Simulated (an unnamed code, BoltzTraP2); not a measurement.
**BeS: deformation potentials from strained cells**

Aim: how do the band edges of BeS move and split under small strains? The cell was relaxed beforehand at this level; its volume lies 3.3 % under that of the starting entry.

Program: the unnamed code. Level of theory: DFT LDA, scalar-relativistic, plane waves, PAW. Results are calculated unless marked as measured.

The database entry behind the starting cell differs from later determinations by our own check (0.1 to 0.3 % short, probably kX units), so it need not match the best structure at ambient conditions.

## Step 1: The structure

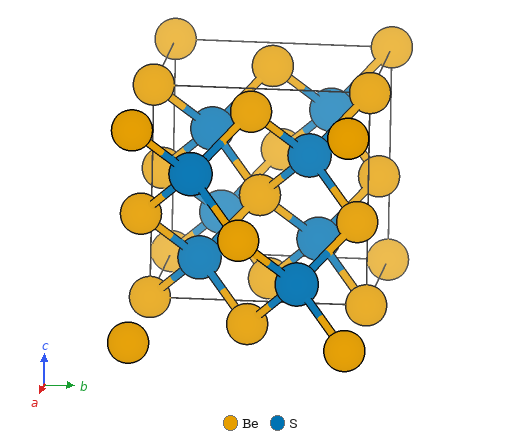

The starting structure, seen slightly off an axis (beryllium orange, sulfur blue). 2×1×1 cells are drawn. This picture shows the conventional cell, with its axes. Bonds to atoms that aren't drawn are left out. Some periodic images of atoms are drawn too.

## Step 2: Tight relaxation

The runs that follow take small differences, which need a base closer to rest than an ordinary relaxation gives.

Input file input.yaml:

```yaml
crystal:
  lattice:
    - [0.0, 2.3982014412, 2.3982014412]
    - [2.3982014412, 0.0, 2.3982014412]
    - [2.3982014412, 2.3982014412, 0.0]
  atoms:
    - { symbol: Be, position: [0.0, 0.0, 0.0] }
    - { symbol: S, position: [0.75, 0.75, 0.75] }
kpoints:
  mp_grid: { grid: [8, 8, 8] }
hamiltonian:
  xc: lda
scf:
  occupations: { method: fixed }
output:
  forces: true
  stress: true
  eigenvalues: true
relax:
  adjacent_minimum: "off"
  f_tol: 0.001
  max_steps: 60
  cell: { stress_tol: 0.01 }
```

Command:

```bash
> dft run input.yaml --threads 2 --pin off --max-ram 5120MiB --backend cpu --events-out ev --progress --plain --runs-dir out
```

Numbers of over 12 decimals in the logs are rounded to 6 here.

The program printed:

```text
Engine: dft, aarch64-unknown-linux-gnu
Pseudopotentials: kind: paw
Pseudopotential: Be, paw, valence charge 2, recommended cutoff 420 eV (normal), Be.paw
Pseudopotential: S, paw, valence charge 6, recommended cutoff 420 eV (normal), S.paw
Functional definition: SPW92
  exchange = slater_x
  correlation = pw_c
Crystal: 2 atoms, lattice volume = 27.586 Å³
Basis set: ecut = 420 eV, 537 PW (Γ)
[...]
--- Relaxed structure (1 steps of the walk, 1 accepted, 1 SCFs on fresh bases) ---
  F+E_penalty+E_count = -960.01888968 eV   max|allowed force component| = 1.665e-16 eV/Å   (the final SCF, on the basis selected at the relaxed cell)
  cell:  # Å, volume = 27.5859 Å³
    - [0.0, 2.3982014412, 2.3982014412]
    - [2.3982014412, 0.0, 2.3982014412]
    - [2.3982014412, 2.3982014412, 0.0]
  atoms:
    - { symbol: Be, position: [0.0, 0.0, 0.0] }
    - { symbol: S, position: [0.75, 0.75, 0.75] }
[key lines of the parts left out:]
SCF converged after 5 iterations
Free energy (F): -960.018890 eV
Fermi energy:    5.554331 eV
P = ⅓ Tr σ = -0.0033 GPa (-0.033 kbar)
```

Run time: 1 s. Hardware: 2 threads of Arm Neoverse V2, shared host; peak memory 0.26 GiB; 1.8 s of CPU time.

Little changed from the start: no atom moved by 0.005 Å and no cell edge by 0.1 %.

This step gave:

```yaml
free_energy: -960.0189 eV
pressure: -0.003343 GPa
energy_per_atom: -480.0094 eV
volume_per_atom: 13.79 Å³
vbm_k: 0, 0, 0
cbm_k: 0, -0.5, -0.5
gap_on_the_ground_state_mesh: 2.825 eV
direct_gap_on_the_ground_state_mesh: 5.501 eV
```

## Step 3: Curvature at the band edges

Central differences along 13 directions give the curvature at each extremum. Two step lengths are used, which the caption names.

input.yaml, the sections that differ from step 2:

```yaml
scf:
  occupations: { method: gaussian, width: 0.01 }
  n_extra_bands: 8
output:
  eigenvalues: true
  eigenstates:
    kpoints:
      - [0.0, -0.5, -0.5]
      - [0.0, -0.496946515, -0.496946515]
      - [0.003053485, -0.5, -0.496946515]
      - [0.003053485, -0.496946515, -0.5]
      - [0.00215914, -0.49784086, -0.49568172]
      - [-0.00215914, -0.49784086, -0.5]
      - [0.00215914, -0.49568172, -0.49784086]
      - [-0.00215914, -0.5, -0.49784086]
      [... 98 more points cut here ...]
checkpoint:
  read: start.run
  write: ck
  compress: false
  write_wavefunctions: false
  write_every: 100000
# crystal, kpoints, hamiltonian: as in step 2
# relax: removed
```

The program printed:

```text
[...]
Crystal: 2 atoms, lattice volume = 27.586 Å³
Basis set: ecut = 420 eV, 537 PW (Γ)
Bands: 12, of which v1, the nominal top of the filled ones, is band 4 counted from 1 (3 counted from 0)
Symmetry: 24 space group operations
[...]
k-points: 29 of 512 (time reversal used)
[...]
Fermi energy:    6.966598 eV
[...]
--- Band table (eV; the first three rows and the last of 29) ---
  k-point 0: bands = [-8.3427, 5.5543, 5.5543, 5.5543, 11.0549, 11.0549, 11.0549, 11.4956, ... 4 higher]
  k-point 1: bands = [-8.1565, 4.2946, 5.3402, 5.3402, 11.0465, 11.4276, 11.4276, 12.7788, ... 4 higher]
  k-point 2: bands = [-7.6404, 2.1015, 4.9188, 4.9188, 11.0404, 11.9847, 11.9847, 14.8790, ... 4 higher]
  k-point 28: bands = [-5.9807, 1.1808, 1.4449, 1.9822, 11.8777, 13.4166, 13.9229, 14.5042, ... 4 higher]
[key lines of the parts left out:]
SCF converged after 2 iterations
Free energy (F): -960.018890 eV
```

Run time: 1.4 s. Hardware: 2 threads; peak memory 0.24 GiB; 2.7 s of CPU time.

This step gave:

- gap: 2.825 eV
- least direct gap at the extrema: 5.500 eV

Principal masses from central differences at 0.008 and 0.03 1/Å; none where several bands meet, where no mass tensor could be fitted or where the gap at the point is too small for a parabola. Band extrema:

```
      band  point  k1    k2    k3  valleys in the zone  degeneracy  E - E_VBM (eV)  direct gap there (eV)  m1 (m_e)  m2 (m_e)  m3 (m_e)  DOS mass of one valley (m_e)  conductivity mass (m_e)  non-parabolicity (1/eV)
conduction      X   0  -0.5  -0.5                    3           1           2.825                  5.615     0.276     0.276     0.798                         0.393                    0.353                        -
   valence      Γ   0     0     0                    1           3               0                    5.5         -         -         -                             -                        -                        -
```

The refined gap is 2.825 eV, within a few meV of the value on the ground-state mesh. The valence top is threefold here, which spin–orbit coupling would split.

## Step 4: Strained cell: uniform, +0.5 %

Uniform scaling of the cell gives the volume potentials and the stiffness against it.

The cell differs from the one that the last finished run ended in (a 3.392 → 3.409 Å, b 3.392 → 3.409 Å, c 3.392 → 3.409 Å).

Input file input.yaml:

```yaml
crystal:
  lattice:
    - [0.0, 2.4101924484, 2.4101924484]
    - [2.4101924484, 0.0, 2.4101924484]
    - [2.4101924484, 2.4101924484, 0.0]
  atoms:
    - { symbol: Be, position: [0.0, 0.0, 0.0] }
    - { symbol: S, position: [0.75, 0.75, 0.75] }
kpoints:
  mp_grid: { grid: [6, 6, 6] }
hamiltonian:
  xc: lda
scf:
  occupations: { method: gaussian, width: 0.01 }
  n_extra_bands: 8
output:
  forces: true
  stress: true
  eigenvalues: true
  eigenstates:
    kpoints: [[0.0, 0.5, 0.5], [0.5, 0.0, 0.5], [0.5, 0.5, 0.0], [0.0, 0.0, 0.0]]
  write_potential: true
  volumetric_format: npy
```

The program printed:

```text
[...]
Crystal: 2 atoms, lattice volume = 28.002 Å³
Basis set: ecut = 420 eV, 537 PW (Γ)
Bands: 12, of which v1, the nominal top of the filled ones, is band 4 counted from 1 (3 counted from 0)
Symmetry: 24 space group operations
[...]
k-points: 16 of 216 (time reversal used)
[...]
--- Band table (eV; the first three rows and the last of 16) ---
  k-point 0: bands = [-8.4141, 5.3798, 5.3798, 5.3798, 10.8872, 10.8872, 10.8872, 11.1918, ... 4 higher]
  k-point 1: bands = [-8.0939, 3.4298, 5.0384, 5.0384, 10.8335, 11.4659, 11.4659, 13.2042, ... 4 higher]
  k-point 2: bands = [-7.2888, 0.6866, 4.5181, 4.5181, 10.8028, 11.8860, 11.8860, 15.6567, ... 4 higher]
  k-point 15: bands = [-6.1275, 0.6774, 1.8438, 2.0462, 10.3385, 11.8990, 15.2974, 15.7829, ... 4 higher]
[key lines of the parts left out:]
SCF converged after 6 iterations
Free energy (F): -960.013873 eV
Fermi energy:    6.808082 eV
P = ⅓ Tr σ = -1.4475 GPa (-14.475 kbar)
```

Wall time 0.98 s (2 threads); peak memory 0.27 GiB.

A gap read on the k-mesh alone can miss the band edges.

From the run's Fermi level; bands 1 to 4 are filled. Levels at the listed points:

```
 k1   k2   k3  band 2 (eV)  band 3 (eV)  band 4 (eV)  band 5 (eV)  band 6 (eV)  band 7 (eV)
  0  0.5  0.5       -6.562       -4.166       -4.166        1.428        3.335        11.25
0.5    0  0.5       -6.562       -4.166       -4.166        1.428        3.335        11.25
0.5  0.5    0       -6.562       -4.166       -4.166        1.428        3.335        11.25
  0    0    0       -1.428       -1.428       -1.428        4.079        4.079        4.079
```

The pressure is -1.45 GPa.

## Step 5: Strained cell: uniform, -0.5 %

The opposite sign, so that central differences cancel the even orders.

The cell differs from the one that the last finished run ended in (a 3.409 → 3.375 Å, b 3.409 → 3.375 Å, c 3.409 → 3.375 Å).

Edit input.yaml of step 4 so:

```diff
@@ -2,5 +2,5 @@
   lattice:
-    - [0.0, 2.4101924484, 2.4101924484]
-    - [2.4101924484, 0.0, 2.4101924484]
-    - [2.4101924484, 2.4101924484, 0.0]
+    - [0.0, 2.386210434, 2.386210434]
+    - [2.386210434, 0.0, 2.386210434]
+    - [2.386210434, 2.386210434, 0.0]
   atoms:
```

The program printed:

```text
[...]
Crystal: 2 atoms, lattice volume = 27.174 Å³
Basis set: ecut = 420 eV, 531 PW (Γ)
Bands: 12, of which v1, the nominal top of the filled ones, is band 4 counted from 1 (3 counted from 0)
Symmetry: 24 space group operations
[...]
k-points: 16 of 216 (time reversal used)
[...]
--- Band table (eV; the first three rows and the last of 16) ---
  k-point 0: bands = [-8.2667, 5.7366, 5.7366, 5.7366, 11.2264, 11.2264, 11.2264, 11.8074, ... 4 higher]
  k-point 1: bands = [-7.9336, 3.7293, 5.3787, 5.3787, 11.2613, 11.8270, 11.8270, 13.7882, ... 4 higher]
  k-point 2: bands = [-7.0903, 0.8969, 4.8384, 4.8384, 11.2593, 12.2453, 12.2453, 16.2114, ... 4 higher]
  k-point 15: bands = [-5.8600, 0.8886, 2.0689, 2.2615, 10.6923, 12.2624, 15.8060, 16.2902, ... 4 higher]
[key lines of the parts left out:]
SCF converged after 6 iterations
Free energy (F): -960.013604 eV
Fermi energy:    7.130580 eV
P = ⅓ Tr σ = 1.6241 GPa (16.241 kbar)
```

Wall time 0.5 s (2 threads); peak memory 0.27 GiB.

From the run's Fermi level; bands 1 to 4 are filled. Levels at the listed points:

```
 k1   k2   k3  band 2 (eV)  band 3 (eV)  band 4 (eV)  band 5 (eV)  band 6 (eV)  band 7 (eV)
  0  0.5  0.5       -6.685       -4.239       -4.239        1.394         3.34        11.52
0.5    0  0.5       -6.685       -4.239       -4.239        1.394         3.34        11.52
0.5  0.5    0       -6.685       -4.239       -4.239        1.394         3.34        11.52
  0    0    0       -1.394       -1.394       -1.394        4.096        4.096        4.096
```

The pressure is 1.62 GPa.

The run ends at a pressure of 1.62 GPa.

## Step 6: Strained cell: along z, +0.5 %

A stretch along z lowers the symmetry: it can split degenerate edges and shift valleys on the z axis against those on x and y.

The cell differs from the one that the last finished run ended in (a 3.375 → 3.400 Å, b 3.375 → 3.400 Å, c 3.375 → 3.392 Å).

Edit input.yaml of step 5 so:

```diff
@@ -2,5 +2,5 @@
   lattice:
-    - [0.0, 2.386210434, 2.386210434]
-    - [2.386210434, 0.0, 2.386210434]
-    - [2.386210434, 2.386210434, 0.0]
+    - [0.0, 2.3982014412, 2.4101924484]
+    - [2.3982014412, 0.0, 2.4101924484]
+    - [2.3982014412, 2.3982014412, 0.0]
   atoms:
```

The program printed:

```text
[...]
Crystal: 2 atoms, lattice volume = 27.724 Å³
Basis set: ecut = 420 eV, 537 PW (Γ)
Bands: 12, of which v1, the nominal top of the filled ones, is band 4 counted from 1 (3 counted from 0)
Symmetry: 8 space group operations
[...]
k-points: 30 of 216 (time reversal used)
[...]
--- Band table (eV; the first three rows and the last of 30) ---
  k-point 0: bands = [-8.3654, 5.4787, 5.5065, 5.5065, 10.9971, 10.9971, 11.0040, 11.3945, ... 4 higher]
  k-point 1: bands = [-8.0409, 3.5284, 5.1367, 5.1642, 10.9749, 11.5851, 11.5859, 13.3960, ... 4 higher]
  k-point 2: bands = [-7.2232, 0.7559, 4.6028, 4.6443, 10.9522, 11.9889, 12.0219, 15.8404, ... 4 higher]
  k-point 29: bands = [-6.1036, 0.2882, 2.7519, 2.7519, 8.3585, 10.2821, 18.2581, 18.2581, ... 4 higher]
[key lines of the parts left out:]
SCF converged after 6 iterations
Free energy (F): -960.015393 eV
Fermi energy:    6.912280 eV
P = ⅓ Tr σ = -0.4648 GPa (-4.648 kbar)
```

Elapsed: 0.73 s, on 2 threads; peak memory 0.27 GiB.

From the run's Fermi level; bands 1 to 4 are filled. Levels at the listed points:

```
 k1   k2   k3  band 2 (eV)  band 3 (eV)  band 4 (eV)  band 5 (eV)  band 6 (eV)  band 7 (eV)
  0  0.5  0.5       -6.589       -4.206       -4.197        1.406        3.323        11.33
0.5    0  0.5       -6.589       -4.206       -4.197        1.406        3.323        11.33
0.5  0.5    0       -6.624        -4.16        -4.16        1.446         3.37        11.35
  0    0    0       -1.433       -1.406       -1.406        4.085        4.085        4.092
```

At this level the gap is 2.81 eV on the k-mesh of the self-consistent run, which can miss the band edges.

## Step 7: Strained cell: along z, -0.5 %

The same strain reversed: the difference of the two runs gives the linear term.

The cell differs from the one that the last finished run ended in (a 3.400 → 3.383 Å, b 3.400 → 3.383 Å, γ 59.8 → 60.2°).

Edit input.yaml of step 6 so:

```diff
@@ -2,4 +2,4 @@
   lattice:
-    - [0.0, 2.3982014412, 2.4101924484]
-    - [2.3982014412, 0.0, 2.4101924484]
+    - [0.0, 2.3982014412, 2.386210434]
+    - [2.3982014412, 0.0, 2.386210434]
     - [2.3982014412, 2.3982014412, 0.0]
```

The program printed:

```text
[...]
Crystal: 2 atoms, lattice volume = 27.448 Å³
Basis set: ecut = 420 eV, 535 PW (Γ)
Bands: 12, of which v1, the nominal top of the filled ones, is band 4 counted from 1 (3 counted from 0)
Symmetry: 8 space group operations
[...]
k-points: 30 of 216 (time reversal used)
[...]
--- Band table (eV; the first three rows and the last of 30) ---
  k-point 0: bands = [-8.3163, 5.6069, 5.6069, 5.6346, 11.1079, 11.1148, 11.1148, 11.5997, ... 4 higher]
  k-point 1: bands = [-7.9875, 3.6283, 5.2500, 5.2777, 11.1175, 11.7049, 11.7067, 13.5906, ... 4 higher]
  k-point 2: bands = [-7.1571, 0.8259, 4.7094, 4.7512, 11.1044, 12.1071, 12.1433, 16.0253, ... 4 higher]
  k-point 29: bands = [-5.9822, 0.4020, 2.7797, 2.7797, 8.4003, 10.3290, 18.4560, 18.4560, ... 4 higher]
[key lines of the parts left out:]
SCF converged after 6 iterations
Free energy (F): -960.015323 eV
Fermi energy:    7.017416 eV
P = ⅓ Tr σ = 0.5586 GPa (5.586 kbar)
```

It took 0.72 s on 2 threads; peak memory 0.27 GiB.

From the run's Fermi level; bands 1 to 4 are filled. Levels at the listed points:

```
 k1   k2   k3  band 2 (eV)  band 3 (eV)  band 4 (eV)  band 5 (eV)  band 6 (eV)  band 7 (eV)
  0  0.5  0.5       -6.651         -4.2       -4.192        1.424        3.358        11.42
0.5    0  0.5       -6.651         -4.2       -4.192        1.424        3.358        11.42
0.5  0.5    0       -6.615       -4.238       -4.238        1.383        3.312        11.44
  0    0    0       -1.411       -1.411       -1.383         4.09        4.097        4.097
```

The run ends at a pressure of 0.56 GPa.

## Step 8: Strained cell: shear along [111], +0.5 %

A shear along [111] gives the trigonal potential and C44. The ions follow it, since the sublattices can shift against each other.

The cell differs from the one that the last finished run ended in (a 3.383 → 3.409 Å, b 3.383 → 3.409 Å, c 3.392 → 3.409 Å, α 59.9 → 59.3°, β 59.9 → 59.3°, γ 60.2 → 59.3°).

input.yaml, the sections that differ from step 7:

```yaml
crystal:
  lattice:
    - [0.0239820144, 2.4101924484, 2.4101924484]
    - [2.4101924484, 0.0239820144, 2.4101924484]
    - [2.4101924484, 2.4101924484, 0.0239820144]
  atoms:
    - { symbol: Be, position: [0.0, 0.0, 0.0] }
    - { symbol: S, position: [0.75, 0.75, 0.75] }
relax:
  adjacent_minimum: "off"
  f_tol: 0.002
  max_steps: 30
# kpoints, hamiltonian, scf, output: as in step 7
```

The program printed:

```text
[...]
k-point 31: bands = [-6.6836, -0.5207, 4.5489, 4.5489, 11.1350, 12.0309, 12.0309, 16.6974, ... 4 higher]
--- Relaxed structure (3 steps of the walk, 3 accepted, 0 SCFs on fresh bases) ---
  F+E_penalty+E_count = -960.01347544 eV   max|allowed force component| = 5.918e-4 eV/Å
  atoms:
    - { symbol: Be, position: [-0.000579541, -0.000579541, -0.000579541] }
    - { symbol: S, position: [0.750580, 0.750580, 0.750580] }
[key lines of the parts left out:]
SCF converged after 4 iterations
Free energy (F): -960.013475 eV
Fermi energy:    6.988440 eV
P = ⅓ Tr σ = 0.0570 GPa (0.570 kbar)
```

Elapsed: 1.7 s, on 2 threads; peak memory 0.27 GiB.

From the run's Fermi level; bands 1 to 4 are filled. Levels at the listed points:

```
 k1   k2   k3  band 2 (eV)  band 3 (eV)  band 4 (eV)  band 5 (eV)  band 6 (eV)  band 7 (eV)
  0  0.5  0.5       -6.643       -4.288       -4.153        1.389        3.322        11.33
0.5    0  0.5       -6.643       -4.288       -4.153        1.389        3.322        11.33
0.5  0.5    0       -6.643       -4.288       -4.153        1.389        3.322        11.33
  0    0    0       -1.514       -1.389       -1.389        3.896        4.136        4.136
```

The relaxation ends 0.2 meV an atom lower, with a largest force component of 5.9e-4 eV/Å.

(Continued in part 2 of 2.)

[Launcher and loader lines and one remark on files are left out of these logs.]

[Logs are printed without paths, hosts, clocks, repeated set-up lines and the standing remarks that a program may print on its own settings, such as how far it seeks lower states.]

[Hosts, paths, dates, database ids (printed as entryN), source tags and the programs' standing remarks are cut or masked in the printed files.]
